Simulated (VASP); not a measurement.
# Which band structure is which?

NaI and KI in one structure type (Fm3̄m), both calculated in VASP with the HSE06 functional and spin–orbit coupling. They differ in one element alone, Na and K, which stand in one column of the periodic table. Each panel has its zero at its own valence-band top.

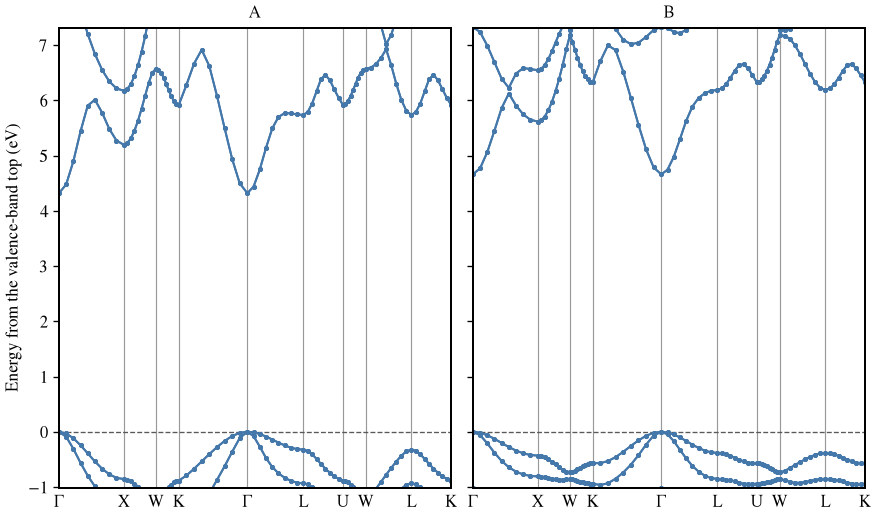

**Which panel shows which compound? The gap rises down the column in these runs.**

A is NaI and B is KI.

| compound | a (Å) | gap on the path (eV) | kind | valence top | conduction bottom |
| --- | --- | --- | --- | --- | --- |
| NaI | 6.47 | 4.32 | direct | Γ | Γ |
| KI | 7.05 | 4.66 | direct | Γ | Γ |

Both gaps are direct on this path. Spin–orbit coupling is included.

Measured cost of the runs behind these results (VASP, SCF and bands, HSE06, spin-orbit, 2 atoms, k-mesh 4×4×4, cutoff 350 eV), on shared hosts:

| formula | hardware | wall time |
| --- | --- | --- |
| NaI | 4 MPI ranks of Intel Xeon Platinum 8259CL at 2.50GHz (Skylake/Cascade Lake) | 21 min |
| KI | 4 MPI ranks of Intel Xeon 6975P-C (Granite Rapids) | 19 min |
